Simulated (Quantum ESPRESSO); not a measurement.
# Band structure of AlP

AlP (space group F4̄3m, No. 216); a = 5.473 Å. These bands were calculated in Quantum ESPRESSO with the PBE functional (a plane-wave cutoff of 490 eV). Dots are the computed points. Zero is the top of the valence band.

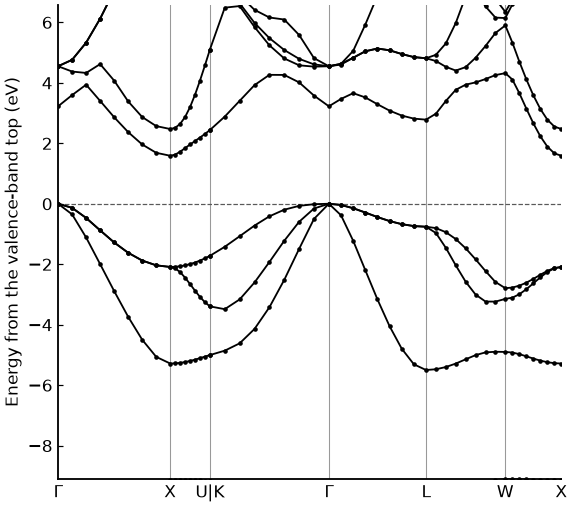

Along this path the valence-band top lies at Γ and the conduction-band bottom at X. The gap between them is 1.59 eV and indirect; the smallest vertical gap is 3.22 eV, at Γ. The uppermost set of filled bands, three in number, spans 5.5 eV on these lines. Gaps from PBE tend to fall short of measured ones, often by a third or more.

Wall times in the study that this comes from, which may hold more runs than are used here (Quantum ESPRESSO's pw.x, PBE, AlP, 2 atoms, cutoff 36 Ry), all on 4 MPI ranks of Intel Xeon Platinum 8559C (Emerald Rapids), shared host:

| run | k-mesh | wall time |
| --- | --- | --- |
| SCF | 6×6×6 | 1.6 s |
| bands at fixed density | – | 2 s |

Each time is that of one step. Some steps read the files of earlier runs, which need not all be listed here.

[This study's Quantum ESPRESSO runs used version 7.5.]
